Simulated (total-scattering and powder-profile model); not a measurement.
# Reading crystallite size from peak widths: Ti₂NiS₄

Ti₂NiS₄ (space group C2/m, No. 12); a = 12.752 Å, b = 3.411 Å, c = 5.899 Å and β = 117.4° (computed by DFT). The lines were simulated for Mo Kα₁ and Kα₂ radiation with everything equal but the crystallites: large ones, ones of 50 nm and 12 nm, and ones with a microstrain of 0.4 %. The left panel shows the shape that the simulation gives one line, without its neighbours; the right one shows the widths of all lines. All widths are those of the Kα₁ line alone; the Kα₂ line beside it widens the peak that is measured.

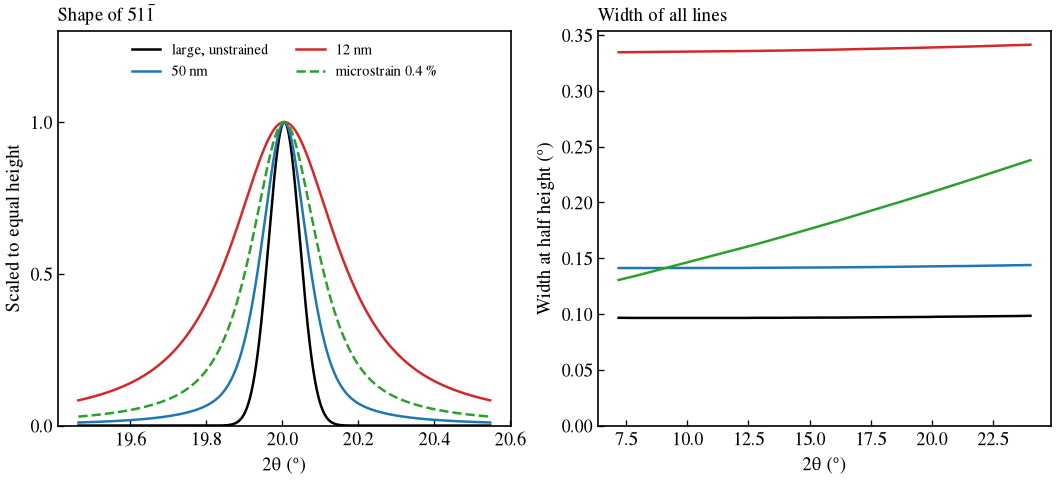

(511̄) at 20.0° is 0.097° wide for large, unstrained crystallites, which is the instrument's share, and 0.339° for crystallites of 12 nm. Scherrer's formula D = 0.9λ/(β cos θ), with the difference of 0.241° as β, gives 15.4 nm against the 12 nm put in; the two widths don't simply add, since the instrument's part is Gaussian and that of the size Lorentzian. Microstrain, a spread of the lattice constants, broadens lines by 4ε tan θ and so acts most at high angles (0.131° to 0.238° wide over this range at 0.4 %), while the size broadens them by 1/cos θ, nearly evenly at low angles. That difference tells the two apart. Whether Ti₂NiS₄ takes this structure at room conditions isn't tested here.
